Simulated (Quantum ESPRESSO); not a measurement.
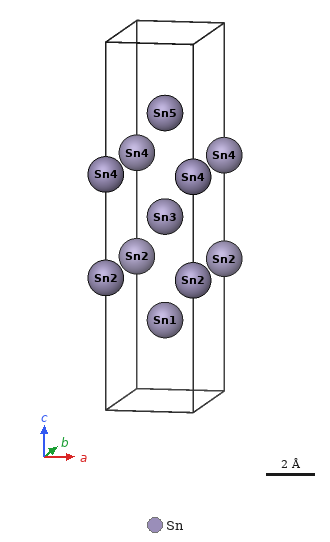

The structure (spheres-only view of the cell of the calculation, with the vacuum cut short, seen slightly off an axis; atoms are numbered from 1 in the order of the input). An atom can appear more than once, as a periodic image.

**Sn: workfunction calculation (part 1 of 2)**

- system: Sn (slab, 5 atoms in the cell)
- method: Kohn-Sham DFT of a periodic cell, PBE, PseudoDojo 0.4.1 SR PBE standard, no spin polarisation (Quantum ESPRESSO 7.5)

The structure derives from an entry of the Crystallography Open Database.

**Input file**
```
&CONTROL
  calculation = 'scf'
  prefix = 'pwscf'
  outdir = './tmp'
  pseudo_dir = './pseudo'
  tprnfor = .true.
  disk_io = 'low'
/
&SYSTEM
  ibrav = 0
  celldm(1) = 8
  nat = 5
  ntyp = 1
  ecutwfc = 72
  nbnd = 46
  occupations = 'smearing'
  smearing = 'mv'
  degauss = 0.00734986
/
&ELECTRONS
  conv_thr = 5d-09
  electron_maxstep = 150
  mixing_beta = 0.3
  mixing_mode = 'local-TF'
/
ATOMIC_SPECIES
Sn   118.7100 Sn.upf
CELL_PARAMETERS alat
  0.8699023952630  -0.0000000000000  -0.0000000000000
  0.2206536954671   0.8414523895985   0.0000000000000
  0.0000000000000   0.0000000000000   5.6688573324114
ATOMIC_POSITIONS crystal
Sn     0.5000000000    0.5000000000    0.3125176977
Sn     0.0000000000    0.0000000000    0.4062588488
Sn     0.5000000000    0.5000000000    0.5000000000
Sn     0.0000000000    0.0000000000    0.5937411512
Sn     0.5000000000    0.5000000000    0.6874823023
K_POINTS automatic
5 5 1 0 0 0
```

**File pp_density.in**
```
&INPUTPP
  prefix = 'pwscf'
  outdir = './tmp'
  filplot = 'density.dat'
  plot_num = 0
/
&PLOT
  nfile = 1
  filepp(1) = 'density.dat'
  iflag = 3
  output_format = 6
  fileout = 'density.cube'
/
```

**File pp_potential.in**
```
&INPUTPP
  prefix = 'pwscf'
  outdir = './tmp'
  filplot = 'potential.dat'
  plot_num = 11
/
&PLOT
  nfile = 1
  filepp(1) = 'potential.dat'
  iflag = 3
  output_format = 6
  fileout = 'potential.cube'
/
```

**File pp_elf.in**
```
&INPUTPP
  prefix = 'pwscf'
  outdir = './tmp'
  filplot = 'elf.dat'
  plot_num = 8
/
&PLOT
  nfile = 1
  filepp(1) = 'elf.dat'
  iflag = 3
  output_format = 6
  fileout = 'elf.cube'
/
```

Hardware: 2 threads of Arm Neoverse V1, 24 GiB of memory available, shared host.

Command:
```bash
OMP_NUM_THREADS=1 mpirun -n 2 pw.x -in pw.in > pw.out
OMP_NUM_THREADS=1 mpirun -n 1 pp.x -in pp_density.in > pp_density.out
OMP_NUM_THREADS=1 mpirun -n 1 pp.x -in pp_potential.in > pp_potential.out
OMP_NUM_THREADS=1 mpirun -n 1 pp.x -in pp_elf.in > pp_elf.out
```

**Output**
```
This program is part of the open-source Quantum ESPRESSO suite
     for quantum simulation of materials; please cite
         "P. Giannozzi et al., J. Phys.:Condens. Matter 21 395502 (2009);
         "P. Giannozzi et al., J. Phys.:Condens. Matter 29 465901 (2017);
         "P. Giannozzi et al., J. Chem. Phys. 152 154105 (2020);
          URL
     in publications or presentations arising from this work. More details at

     Message from routine setup:
     using ibrav=0 with symmetry is DISCOURAGED, use correct ibrav instead

     Subspace diagonalization in iterative solution of the eigenvalue problem:
     a serial algorithm will be used

     --------------------
     sticks:   dense  smooth     PW     G-vecs:    dense   smooth      PW
     Min         533     533    153                87645    87645   13359
     Max         534     534    154                87654    87654   13362
     Sum        1067    1067    307               175299   175299   26721

     Using Slab Decomposition

     bravais-lattice index     =            0
     lattice parameter (alat)  =       8.0000  a.u.
     unit-cell volume          =    2124.5432 (a.u.)^3
     number of atoms/cell      =            5
     number of atomic types    =            1
     number of electrons       =        70.00
     number of Kohn-Sham states=           46
     kinetic-energy cutoff     =      72.0000  Ry
     charge density cutoff     =     288.0000  Ry
     scf convergence threshold =      5.0E-09
     mixing beta               =       0.3000
     number of iterations used =            8  local-TF  mixing
     Exchange-correlation= PBE
                           (   1   4   3   4   0   0   0)

     celldm(1)=   8.000000  celldm(2)=   0.000000  celldm(3)=   0.000000
     celldm(4)=   0.000000  celldm(5)=   0.000000  celldm(6)=   0.000000

     crystal axes: (cart. coord. in units of alat)
               a(1) = (   0.869902  -0.000000  -0.000000 )
               a(2) = (   0.220654   0.841452   0.000000 )
               a(3) = (   0.000000   0.000000   5.668857 )

     reciprocal axes: (cart. coord. in units 2 pi/alat)
               b(1) = (  1.149554 -0.301447  0.000000 )
               b(2) = (  0.000000  1.188421 -0.000000 )
               b(3) = (  0.000000 -0.000000  0.176402 )

     PseudoPot. # 1 for Sn read from file:
     Sn.upf
     Pseudo is Norm-conserving + core correction, Zval = 14.0
     Generated using ONCVPSP code by D. R. Hamann
     Using radial grid of 1628 points,  6 beta functions with:
                l(1) =   0
                l(2) =   0
                l(3) =   1
                l(4) =   1
                l(5) =   2
                l(6) =   2

     atomic species   valence    mass     pseudopotential
     Sn               14.00   118.71000     Sn( 1.00)

      4 Sym. Ops., with inversion, found

   Cartesian axes

     site n.     atom                  positions (alat units)
         1        Sn     tau(   1) = (   0.5452780   0.4207262   1.7716182  )
         2        Sn     tau(   2) = (   0.0000000   0.0000000   2.3030235  )
         3        Sn     tau(   3) = (   0.5452780   0.4207262   2.8344287  )
         4        Sn     tau(   4) = (   0.0000000   0.0000000   3.3658339  )
         5        Sn     tau(   5) = (   0.5452780   0.4207262   3.8972391  )

     number of k points=    13  Marzari-Vanderbilt smearing, width (Ry)=  0.0073
                       cart. coord. in units 2pi/alat
        k(    1) = (   0.0000000   0.0000000   0.0000000), wk =   0.0800000
        k(    2) = (   0.0000000   0.2376843   0.0000000), wk =   0.1600000
        k(    3) = (   0.0000000   0.4753685   0.0000000), wk =   0.1600000
        k(    4) = (   0.2299109  -0.0602894   0.0000000), wk =   0.1600000
        k(    5) = (   0.2299109   0.1773949   0.0000000), wk =   0.1600000
        k(    6) = (   0.2299109   0.4150791   0.0000000), wk =   0.1600000
        k(    7) = (   0.2299109  -0.5356580   0.0000000), wk =   0.1600000
        k(    8) = (   0.2299109  -0.2979737   0.0000000), wk =   0.1600000
        k(    9) = (   0.4598217  -0.1205788   0.0000000), wk =   0.1600000
        k(   10) = (   0.4598217   0.1171054   0.0000000), wk =   0.1600000
        k(   11) = (   0.4598217   0.3547897   0.0000000), wk =   0.1600000
        k(   12) = (   0.4598217  -0.5959474   0.0000000), wk =   0.1600000
        k(   13) = (   0.4598217  -0.3582631   0.0000000), wk =   0.1600000

     Dense  grid:   175299 G-vectors     FFT dimensions: (  40,  40, 250)

     Initial potential from superposition of free atoms

     starting charge      69.9923, renormalised to      70.0000

     negative rho (up, down):  2.815E-05 0.000E+00
     Starting wfcs are   45 randomized atomic wfcs +    1 random wfcs

     Self-consistent Calculation

     iteration #  1     ecut=    72.00 Ry     beta= 0.30
     Davidson diagonalization with overlap
     ethr =  1.00E-02,  avg # of iterations =  4.8

     Threshold (ethr) on eigenvalues was too large:
     Diagonalizing with lowered threshold

     Davidson diagonalization with overlap
     ethr =  1.52E-04,  avg # of iterations =  7.2

     total energy              =    -787.99679614 Ry
     estimated scf accuracy    <       0.10913390 Ry

     iteration #  2     ecut=    72.00 Ry     beta= 0.30
     Davidson diagonalization with overlap
     ethr =  1.56E-04,  avg # of iterations =  1.6

     total energy              =    -787.98297026 Ry
     estimated scf accuracy    <       0.07066930 Ry

     iteration #  3     ecut=    72.00 Ry     beta= 0.30
     Davidson diagonalization with overlap
     ethr =  1.01E-04,  avg # of iterations =  5.2

     total energy              =    -787.98841175 Ry
     estimated scf accuracy    <       0.00220922 Ry

     iteration #  4     ecut=    72.00 Ry     beta= 0.30
     Davidson diagonalization with overlap
     ethr =  3.16E-06,  avg # of iterations =  6.9

     total energy              =    -787.98843099 Ry
     estimated scf accuracy    <       0.00132874 Ry

     iteration #  5     ecut=    72.00 Ry     beta= 0.30
     Davidson diagonalization with overlap
     ethr =  1.90E-06,  avg # of iterations =  3.0

     total energy              =    -787.98819608 Ry
     estimated scf accuracy    <       0.00089631 Ry

     iteration #  6     ecut=    72.00 Ry     beta= 0.30
     Davidson diagonalization with overlap
     ethr =  1.28E-06,  avg # of iterations =  5.9

     total energy              =    -787.98808957 Ry
     estimated scf accuracy    <       0.00031175 Ry

     iteration #  7     ecut=    72.00 Ry     beta= 0.30
     Davidson diagonalization with overlap
     ethr =  4.45E-07,  avg # of iterations =  3.8

     negative rho (up, down):  1.927E-06 0.000E+00

     total energy              =    -787.98818123 Ry
     estimated scf accuracy    <       0.00012411 Ry

     iteration #  8     ecut=    72.00 Ry     beta= 0.30
     Davidson diagonalization with overlap
     ethr =  1.77E-07,  avg # of iterations =  4.7

     negative rho (up, down):  7.995E-05 0.000E+00

     total energy              =    -787.98822646 Ry
     estimated scf accuracy    <       0.00002346 Ry

     iteration #  9     ecut=    72.00 Ry     beta= 0.30
     Davidson diagonalization with overlap
     ethr =  3.35E-08,  avg # of iterations =  4.2

     negative rho (up, down):  1.759E-05 0.000E+00

     total energy              =    -787.98825602 Ry
     estimated scf accuracy    <       0.00000902 Ry

     iteration # 10     ecut=    72.00 Ry     beta= 0.30
     Davidson diagonalization with overlap
     ethr =  1.29E-08,  avg # of iterations =  5.5

     negative rho (up, down):  1.932E-05 0.000E+00

     total energy              =    -787.98825829 Ry
     estimated scf accuracy    <       0.00000050 Ry

     iteration # 11     ecut=    72.00 Ry     beta= 0.30
     Davidson diagonalization with overlap
     ethr =  7.16E-10,  avg # of iterations =  2.4

     total energy              =    -787.98825885 Ry
     estimated scf accuracy    <       0.00000023 Ry

     iteration # 12     ecut=    72.00 Ry     beta= 0.30
     Davidson diagonalization with overlap
     ethr =  3.33E-10,  avg # of iterations =  4.5

     negative rho (up, down):  2.796E-06 0.000E+00

     total energy              =    -787.98825889 Ry
     estimated scf accuracy    <          9.4E-09 Ry

     iteration # 13     ecut=    72.00 Ry     beta= 0.30
     Davidson diagonalization with overlap
     ethr =  1.35E-11,  avg # of iterations =  2.2

     End of self-consistent calculation

          k = 0.0000 0.0000 0.0000 ( 21975 PWs)   bands (ev):

   -19.1538 -19.1425 -19.1223 -19.0979 -19.0785 -19.0419 -19.0417 -19.0329
   -19.0187 -19.0163 -19.0149 -18.9960 -18.9951 -18.9795 -18.9795 -18.8394
   -18.8357 -18.8183 -18.8124 -18.7962 -18.7953 -18.7822 -18.7755 -18.7748
   -18.7356  -7.7549  -6.9847  -5.8591  -4.1968  -2.3499   0.6200   2.5127
     3.2579   4.1623   4.4614   5.1288   5.4436   5.7914   5.8686   6.5157
     6.6139   6.7384   7.2154   7.3223   7.6257   8.0046

          k = 0.0000 0.2377 0.0000 ( 21975 PWs)   bands (ev):

   -19.1451 -19.1340 -19.1118 -19.1011 -19.0844 -19.0323 -19.0322 -19.0268
   -19.0247 -19.0048 -19.0042 -18.9983 -18.9971 -18.9845 -18.9844 -18.8289
   -18.8284 -18.8078 -18.8045 -18.7992 -18.7985 -18.7844 -18.7831 -18.7732
   -18.7566  -7.2759  -6.5123  -5.4138  -3.8345  -2.3054   0.8615   0.8694
     1.6532   2.5633   3.6683   4.2339   4.5183   5.1057   5.7753   5.8742
     6.0815   6.6537   6.9073   7.3618   7.5250   7.7792

          k = 0.0000 0.4754 0.0000 ( 21899 PWs)   bands (ev):

   -19.1359 -19.1337 -19.1003 -19.0932 -19.0827 -19.0311 -19.0301 -19.0210
   -19.0208 -18.9993 -18.9992 -18.9920 -18.9913 -18.9791 -18.9790 -18.8301
   -18.8226 -18.8123 -18.8104 -18.7897 -18.7897 -18.7846 -18.7827 -18.7753
   -18.7687  -5.8617  -5.1508  -4.2747  -3.7009  -3.5445  -0.7886  -0.6328
     0.7209   0.9538   2.7731   2.8207   4.4288   4.9492   5.3614   5.4228
     5.6048   6.3248   6.3409   7.4817   8.0055   8.1964

          k = 0.2299-0.0603 0.0000 ( 21975 PWs)   bands (ev):
```

Run time: the Quantum ESPRESSO run behind this needed 3 min of wall time on 2 MPI ranks of Arm Neoverse V1. The machine was shared with other jobs, which can slow a run.
